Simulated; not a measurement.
Molecular dynamics of C$_{2}$H$_{7}$AlO$_{2}$

The run: molecular dynamics of C$_{2}$H$_{7}$AlO$_{2}$, SMILES C[CH2][Al]([OH])[OH]. Method and program: RKS revPBE/def2-SVP.

The geometry comes from this level: PBE0-D4/def2-TZVP. Figures and captions count atoms from 1; the log counts them from 0 in places.

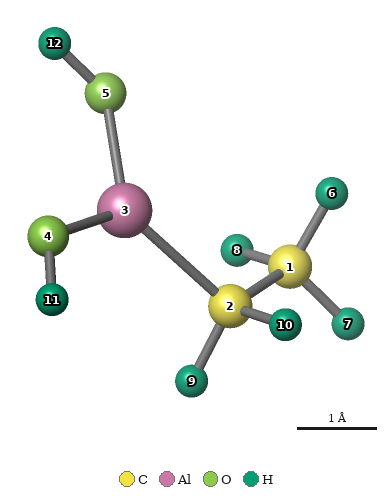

**Figure 1.** The starting structure (ball-and-stick view, seen at a tilt; atoms are numbered from 1 in the order of the input). Sticks mark near contacts.

Summary:

| quantity | value |
| --- | --- |
| outcome | finished |
| mean temperature over the second half | 772 K |
| trajectory | 20 steps, 20 fs |
| ensemble | nvt_langevin |
| temperature in the input | 1500 K |
| time step | 1 fs |
| potential energy (last step) | −12870.3781 eV |
| SCF solution under orbital rotations (last step) | stable |
| largest force (length of the vector) (last step) | 5.562 eV/Å |
| dipole moment (last step) | 1.88 D |
| hardware | 4 threads of Arm Neoverse V1, 23 GiB of memory available, shared host |
| wall time | 24 s (CPU time 90 s) |
| peak memory | 0.46 GiB |

So short a trajectory is not equilibrated. The logged temperature at the start can lie below the typed one, since it is counted over all degrees of freedom. The mean temperature stays far from the 1500 K of the thermostat over the second half: the run isn't equilibrated.

The input:
```yaml
crystal:
  periodic: [false, false, false]
  atoms:
    - {symbol: C, position_ang: [-1.606973, -0.553245, 0.555318]}
    - {symbol: C, position_ang: [-0.517926, -0.569818, -0.518399]}
    - {symbol: Al, position_ang: [1.068592, 0.489841, -0.119382]}
    - {symbol: O, position_ang: [2.409750, 0.633145, -1.154298]}
    - {symbol: O, position_ang: [1.143534, 1.333556, 1.348996]}
    - {symbol: H, position_ang: [-1.972512, 0.459125, 0.741963]}
    - {symbol: H, position_ang: [-2.467758, -1.166301, 0.271697]}
    - {symbol: H, position_ang: [-1.235756, -0.930863, 1.510801]}
    - {symbol: H, position_ang: [-0.195096, -1.600255, -0.715055]}
    - {symbol: H, position_ang: [-0.924813, -0.221915, -1.476540]}
    - {symbol: H, position_ang: [2.478080, 0.204282, -2.004640]}
    - {symbol: H, position_ang: [1.897881, 1.867348, 1.593537]}
basis:
  gaussian: {orbitals: def2-SVP}
hamiltonian: {xc: {name: revPBE}}
md: {timestep: 1 fs, n_steps: 20, ensemble: nvt_langevin, temperature: 1500, initial_velocities: maxwell_boltzmann, friction: 0.01, seed: 739}
```

Launch command:
```bash
dft run in.yaml --threads 4 --pin off --events-out ev --progress --plain --max-ram 10444MiB
```

Output:
```
Functional definition: revPBE
  name "revPBE"
  cite "Zhang & Yang, Phys. Rev. Lett. 80, 890 (1998) doi:10.1103/PhysRevLett.80.890"
  cite "Perdew, Burke & Ernzerhof, Phys. Rev. Lett. 77, 3865 (1996) doi:10.1103/PhysRevLett.77.3865"
  parameter kappa = 1.245
  parameter beta = 0.06672455060314922
  exchange = pbe_x(kappa = kappa, mu = beta*pi^2/3)
  correlation = pbe_c(beta = beta)
1201 factors; their error is unknown
mean field evaluation 1: about -12851.6602 eV, gradient 9.9e1 eV
mean field evaluation 2: about -12795.9143 eV, gradient 1.8e2 eV
mean field evaluation 4: about -12871.3145 eV, gradient 1.5e1 eV
mean field evaluation 8: about -12871.8448 eV, gradient 3.1e-1 eV
mean field evaluation 16: about -12871.7931 eV, gradient 4.6e-4 eV
mean field -12871.79311666 eV, -473.0296722225 hartree, gradient 1.6e-5 eV, S^2 0.000000; 0 other end points of the search recorded, 0 dependent functions left out
the calculation of the forces begins
reference -12871.79316588 eV, -473.0296740312 hartree; 24, 24 occupied and 85, 85 virtual orbitals, 1201 factors
md step     0: t =     0.00 fs  T =  1375.0 K  F+E_penalty+E_count = -12871.79311666 eV  E_kin = 2.132790 eV  (28 SCF iters)
these checks for a lower state are left out or cut short: starts, cluster_reference, orbital_swaps, neighbouring_geometries, increment
1201 factors; their error is unknown
mean field -12871.67923935 eV, -473.0254873087 hartree, gradient 1.4e-5 eV, S^2 0.000000; 0 other end points of the search recorded, 0 dependent functions left out
[... from here on the field's lines of each further geometry are left out, up to the last ...]
md step     1: t =     1.00 fs  T =  1248.3 K  F+E_penalty+E_count = -12871.67923935 eV  E_kin = 1.936275 eV  (30 SCF iters)
md step     2: t =     2.00 fs  T =  1143.0 K  F+E_penalty+E_count = -12871.46457563 eV  E_kin = 1.772855 eV  (31 SCF iters)
md step     3: t =     3.00 fs  T =   969.7 K  F+E_penalty+E_count = -12871.25076575 eV  E_kin = 1.504138 eV  (30 SCF iters)
md step     4: t =     4.00 fs  T =   834.8 K  F+E_penalty+E_count = -12871.05612275 eV  E_kin = 1.294840 eV  (31 SCF iters)
md step     5: t =     5.00 fs  T =   756.5 K  F+E_penalty+E_count = -12870.86954998 eV  E_kin = 1.173455 eV  (31 SCF iters)
md step     6: t =     6.00 fs  T =   641.6 K  F+E_penalty+E_count = -12870.68445621 eV  E_kin = 0.995154 eV  (31 SCF iters)
md step     7: t =     7.00 fs  T =   600.2 K  F+E_penalty+E_count = -12870.60426373 eV  E_kin = 0.931053 eV  (31 SCF iters)
md step     8: t =     8.00 fs  T =   682.7 K  F+E_penalty+E_count = -12870.63861848 eV  E_kin = 1.059003 eV  (31 SCF iters)
md step     9: t =     9.00 fs  T =   623.7 K  F+E_penalty+E_count = -12870.69016216 eV  E_kin = 0.967509 eV  (31 SCF iters)
md step    10: t =    10.00 fs  T =   696.0 K  F+E_penalty+E_count = -12870.79581841 eV  E_kin = 1.079617 eV  (30 SCF iters)
md step    11: t =    11.00 fs  T =   808.8 K  F+E_penalty+E_count = -12870.97117618 eV  E_kin = 1.254569 eV  (31 SCF iters)
md step    12: t =    12.00 fs  T =   972.3 K  F+E_penalty+E_count = -12871.11185437 eV  E_kin = 1.508202 eV  (31 SCF iters)
md step    13: t =    13.00 fs  T =  1053.0 K  F+E_penalty+E_count = -12871.16419819 eV  E_kin = 1.633271 eV  (31 SCF iters)
md step    14: t =    14.00 fs  T =  1062.3 K  F+E_penalty+E_count = -12871.09188076 eV  E_kin = 1.647768 eV  (31 SCF iters)
md step    15: t =    15.00 fs  T =   854.7 K  F+E_penalty+E_count = -12870.90368020 eV  E_kin = 1.325672 eV  (31 SCF iters)
md step    16: t =    16.00 fs  T =   758.2 K  F+E_penalty+E_count = -12870.74863120 eV  E_kin = 1.176046 eV  (32 SCF iters)
md step    17: t =    17.00 fs  T =   707.6 K  F+E_penalty+E_count = -12870.67180452 eV  E_kin = 1.097647 eV  (31 SCF iters)
md step    18: t =    18.00 fs  T =   599.3 K  F+E_penalty+E_count = -12870.58597921 eV  E_kin = 0.929522 eV  (30 SCF iters)
md step    19: t =    19.00 fs  T =   518.0 K  F+E_penalty+E_count = -12870.47711024 eV  E_kin = 0.803450 eV  (31 SCF iters)
the calculation of the forces begins
reference -12870.37805795 eV, -472.9776697740 hartree; 24, 24 occupied and 85, 85 virtual orbitals, 1201 factors
1201 factors; their error is unknown
mean field evaluation 192: about -12870.4308 eV, gradient 3.5e-2 eV
mean field -12870.37800806 eV, -472.9776679408 hartree, gradient 3.0e-5 eV, S^2 0.000000; 1 other end points of the search recorded, 0 dependent functions left out
the calculation of the forces begins
reference -12870.37805795 eV, -472.9776697740 hartree; 24, 24 occupied and 85, 85 virtual orbitals, 1201 factors
md step    20: t =    20.00 fs  T =   459.4 K  F+E_penalty+E_count = -12870.37800806 eV  E_kin = 0.712578 eV  (30 SCF iters)
```

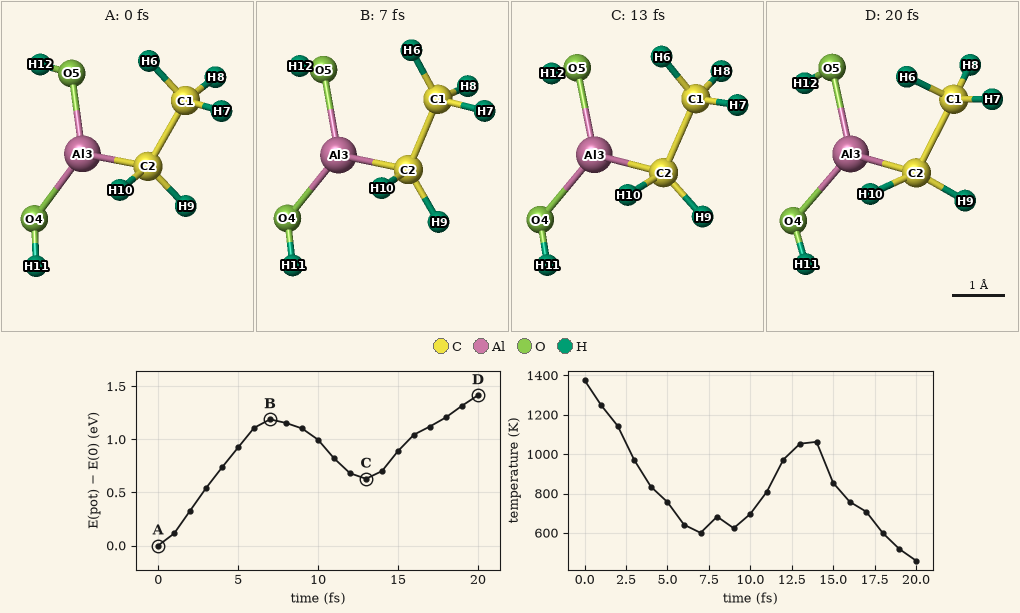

**Figure 2.** Frames of the molecular dynamics (ball-and-stick, seen at a tilt) above the curves, on which the letters mark them. The trajectory kept here has 21 frames over 20 fs. The temperature starts at 1375 K, ranges from 459 to 1375 K and averages 772 K over the second half. The potential energy ends 1.415 eV above its first value. After an unweighted best fit of the last frame on the first, the root-mean-square displacement is 0.25 Å.

```
Total energy: -12870.37805795 eV, -472.9776697740 hartree
Atom 0 at    -1.779997    -0.461205     0.562955 Å, force    -1.278855     2.615914    -4.739208 eV/Å
Atom 1 at    -0.634720    -0.663676    -0.601847 Å, force     0.484802     0.267545     3.435010 eV/Å
Atom 2 at     1.101163     0.379496    -0.025249 Å, force    -0.214213     0.203679     0.323078 eV/Å
Atom 3 at     2.477107     0.547461    -1.166180 Å, force    -0.843183     0.550851     1.738389 eV/Å
Atom 4 at     1.185266     1.477259     1.428887 Å, force     2.177254    -0.900912    -1.513508 eV/Å
Atom 5 at    -2.072918     0.593947     0.259370 Å, force    -0.173400    -0.281256     1.118726 eV/Å
Atom 6 at    -2.787938    -0.970085     0.437820 Å, force     1.016293    -0.359833    -0.177885 eV/Å
Atom 7 at    -1.494221    -0.471699     1.569996 Å, force     0.987460    -0.171040     2.017485 eV/Å
Atom 8 at    -0.600944    -1.760675    -0.525002 Å, force     0.919747    -0.288760    -1.480390 eV/Å
Atom 9 at    -0.638117    -0.065862    -1.548535 Å, force    -1.183148    -0.926191    -0.050191 eV/Å
Atom 10 at     2.360875    -0.044817    -1.900726 Å, force     0.057732    -0.755695    -1.080128 eV/Å
Atom 11 at     2.199947     1.653544     1.395263 Å, force    -1.950488     0.045699     0.408624 eV/Å
Dipole moment:     0.007848    -0.311753    -0.235287 e Å
```

Trajectory as extended XYZ (Å, eV, eV/Å), 8 of the 21 frames kept, from step=0 to step=20:
```
12
Properties=species:S:1:pos:R:3:forces:R:3 step=0 time_fs=0.0 energy=-12871.79312 temperature=1375.0
C    -1.6070   -0.5532    0.5553    0.1324  -0.0209  -0.1645
C    -0.5179   -0.5698   -0.5184    0.0246   0.1581   0.2624
Al    1.0686    0.4898   -0.1194   -0.3753  -0.3015  -0.1860
O     2.4097    0.6331   -1.1543    0.6161   0.3916   0.1192
O     1.1435    1.3336    1.3490   -0.5072   0.0274   0.5402
H    -1.9725    0.4591    0.7420   -0.2251   0.5299   0.1148
H    -2.4678   -1.1663    0.2717   -0.4846  -0.3223  -0.1183
H    -1.2358   -0.9309    1.5108    0.1661  -0.2084   0.5228
H    -0.1951   -1.6003   -0.7151    0.1823  -0.5246  -0.1268
H    -0.9248   -0.2219   -1.4765   -0.1858   0.1705  -0.5113
H     2.4781    0.2043   -2.0046    0.0972  -0.3156  -0.6709
H     1.8979    1.8673    1.5935    0.5594   0.4159   0.2182
12
Properties=species:S:1:pos:R:3:forces:R:3 step=3 time_fs=3.0 energy=-12871.25077 temperature=969.7
C    -1.6505   -0.4785    0.5149    2.0322  -2.9633   3.0337
C    -0.5247   -0.6267   -0.5145   -0.4611   1.7306  -0.9988
Al    1.0797    0.4700   -0.1220   -0.8539   0.2446   1.0951
O     2.4136    0.6186   -1.1469    0.9002   0.3308  -0.2084
O     1.1581    1.3806    1.3691    1.5948   0.6897   0.3552
H    -2.0874    0.4824    0.8248    0.4487   0.4446  -0.3219
H    -2.4581   -1.1726    0.3159   -0.9232  -0.3931  -0.4024
H    -1.1481   -1.0012    1.4770   -1.3507   1.2908  -1.0794
H    -0.2301   -1.6328   -0.8725   -0.2174  -0.4293   0.7042
H    -1.0243   -0.2498   -1.4284    0.4729   0.4027  -0.7196
H     2.4186    0.1552   -1.9837    0.1433  -0.3034  -0.6832
H     2.0078    1.8642    1.6665   -1.7858  -1.0446  -0.7744
12
Properties=species:S:1:pos:R:3:forces:R:3 step=6 time_fs=6.0 energy=-12870.68446 temperature=641.6
C    -1.6929   -0.4287    0.4960    0.5997  -4.0231   2.6740
C    -0.5413   -0.6639   -0.5200   -0.8395   1.7823  -3.0129
Al    1.0896    0.4501   -0.1163   -1.1819   0.5615   1.6027
O     2.4249    0.6049   -1.1406    0.9008  -0.3629  -1.3639
O     1.1744    1.4243    1.3889   -2.0278  -1.7202  -1.6793
H    -2.1881    0.5283    0.8607    1.0607  -0.3772  -0.9776
H    -2.5051   -1.2145    0.3356    0.2196   0.8930  -0.1580
H    -1.1585   -0.9379    1.3959   -1.2787   1.0528  -0.0616
H    -0.2556   -1.6866   -1.0137   -0.7126   0.7607   1.7806
H    -1.0985   -0.2859   -1.4630    1.3165   0.2494   0.1892
H     2.4082    0.1131   -1.9935    0.1441   0.3668   0.5119
H     1.9925    1.7838    1.6645    1.7991   0.8170   0.4949
12
Properties=species:S:1:pos:R:3:forces:R:3 step=9 time_fs=9.0 energy=-12870.69016 temperature=623.7
C    -1.7292   -0.4040    0.5022   -0.9322  -2.2362  -1.3799
C    -0.5653   -0.6881   -0.5430   -0.7891   2.5951  -1.6448
Al    1.0938    0.4340   -0.1008   -1.0047   0.5332   1.4024
O     2.4438    0.5858   -1.1365    0.5032  -0.0580  -0.4320
O     1.1829    1.4577    1.4033   -0.3126  -1.1945  -1.3500
H    -2.2062    0.5627    0.8404    0.7837  -0.1474  -1.1795
H    -2.5378   -1.1926    0.3481    0.1536   0.9116  -0.1260
H    -1.2739   -0.7904    1.3415    0.9195  -0.8804   3.2774
H    -0.3645   -1.6820   -1.0408   -0.2541  -0.2347   1.5678
H    -1.0392   -0.3037   -1.5013    0.7494   0.6400   0.0457
H     2.4097    0.0827   -1.9662    0.1434   0.0173  -0.0906
H     2.0714    1.7691    1.6450    0.0398   0.0539  -0.0904
12
Properties=species:S:1:pos:R:3:forces:R:3 step=11 time_fs=11.0 energy=-12870.97118 temperature=808.8
C    -1.7532   -0.4070    0.5070    0.7997  -1.3383  -0.6335
C    -0.5804   -0.6972   -0.5667   -0.4033   2.1319   0.3256
Al    1.0956    0.4236   -0.0894   -0.7362   0.4058   1.1765
O     2.4586    0.5747   -1.1383    0.1438   0.1129   0.1559
O     1.1839    1.4713    1.4097    1.8111  -0.5940  -0.9332
H    -2.1995    0.5862    0.7818    0.5622  -0.0427  -1.0896
H    -2.5549   -1.1429    0.3676   -0.5992  -0.0201  -0.2513
H    -1.3144   -0.7196    1.4288    0.4246  -0.4363   1.5965
H    -0.4426   -1.7160   -1.0002    0.0146  -0.4037   1.2619
H    -0.9377   -0.2976   -1.5231   -0.0660   0.9581  -0.6642
H     2.4005    0.0690   -1.9573    0.1338  -0.1816  -0.4003
H     2.1472    1.7668    1.6187   -2.0851  -0.5921  -0.5443
12
Properties=species:S:1:pos:R:3:forces:R:3 step=14 time_fs=14.0 energy=-12871.09188 temperature=1062.3
C    -1.7777   -0.4288    0.5153    2.3064   0.1140   1.6771
C    -0.6015   -0.6948   -0.5954   -0.2631   0.6781   1.3160
Al    1.0980    0.4103   -0.0744   -0.4332   0.2464   0.9898
O     2.4764    0.5640   -1.1510   -0.4116  -0.1533   0.1710
O     1.1894    1.4835    1.4206   -1.0928  -1.6429  -1.7863
H    -2.1677    0.6218    0.6049    0.4608  -0.2600  -0.3997
H    -2.6590   -1.0545    0.4064   -0.4987  -0.6338  -0.3068
H    -1.3459   -0.6499    1.6471   -0.8920   0.3241  -2.5075
H    -0.5448   -1.7977   -0.8576    0.3313   0.7136   0.4960
H    -0.7551   -0.2105   -1.5892   -0.6578   0.0839   0.0755
H     2.4087    0.0247   -1.9606    0.1417   0.0698   0.0388
H     2.1109    1.7095    1.5319    1.0089   0.4600   0.2361
12
Properties=species:S:1:pos:R:3:forces:R:3 step=17 time_fs=17.0 energy=-12870.67180 temperature=707.6
C    -1.7790   -0.4529    0.5382   -0.0826   1.8815  -0.0150
C    -0.6167   -0.6859   -0.6044    0.0260   1.2279   1.4435
Al    1.0983    0.3927   -0.0544   -0.2622   0.2348   0.7894
O     2.4826    0.5580   -1.1619   -0.8891  -0.8920  -0.4838
O     1.1914    1.4853    1.4323   -0.7987  -1.6202  -1.8006
H    -2.1017    0.6429    0.4038    0.2386  -0.8832   0.5078
H    -2.7846   -1.0018    0.4304    1.2887   0.0442  -0.1742
H    -1.4287   -0.5445    1.6776   -0.3827  -0.0426  -2.2333
H    -0.6091   -1.7923   -0.6652    0.7734   0.0834  -0.8008
H    -0.6331   -0.0988   -1.6356   -1.0792  -1.3105   1.4526
H     2.3794   -0.0300   -1.9683    0.2710   0.7648   0.9895
H     2.1371    1.6484    1.4652    0.8967   0.5119   0.3251
12
Properties=species:S:1:pos:R:3:forces:R:3 step=20 time_fs=20.0 energy=-12870.37801 temperature=459.4
C    -1.7800   -0.4612    0.5630   -1.2789   2.6159  -4.7392
C    -0.6347   -0.6637   -0.6018    0.4848   0.2675   3.4350
Al    1.1012    0.3795   -0.0252   -0.2142   0.2037   0.3231
O     2.4771    0.5475   -1.1662   -0.8432   0.5509   1.7384
O     1.1853    1.4773    1.4289    2.1773  -0.9009  -1.5135
H    -2.0729    0.5939    0.2594   -0.1734  -0.2813   1.1187
H    -2.7879   -0.9701    0.4378    1.0163  -0.3598  -0.1779
H    -1.4942   -0.4717    1.5700    0.9875  -0.1710   2.0175
H    -0.6009   -1.7607   -0.5250    0.9197  -0.2888  -1.4804
H    -0.6381   -0.0659   -1.5485   -1.1831  -0.9262  -0.0502
H     2.3609   -0.0448   -1.9007    0.0577  -0.7557  -1.0801
H     2.1999    1.6535    1.3953   -1.9505   0.0457   0.4086
```
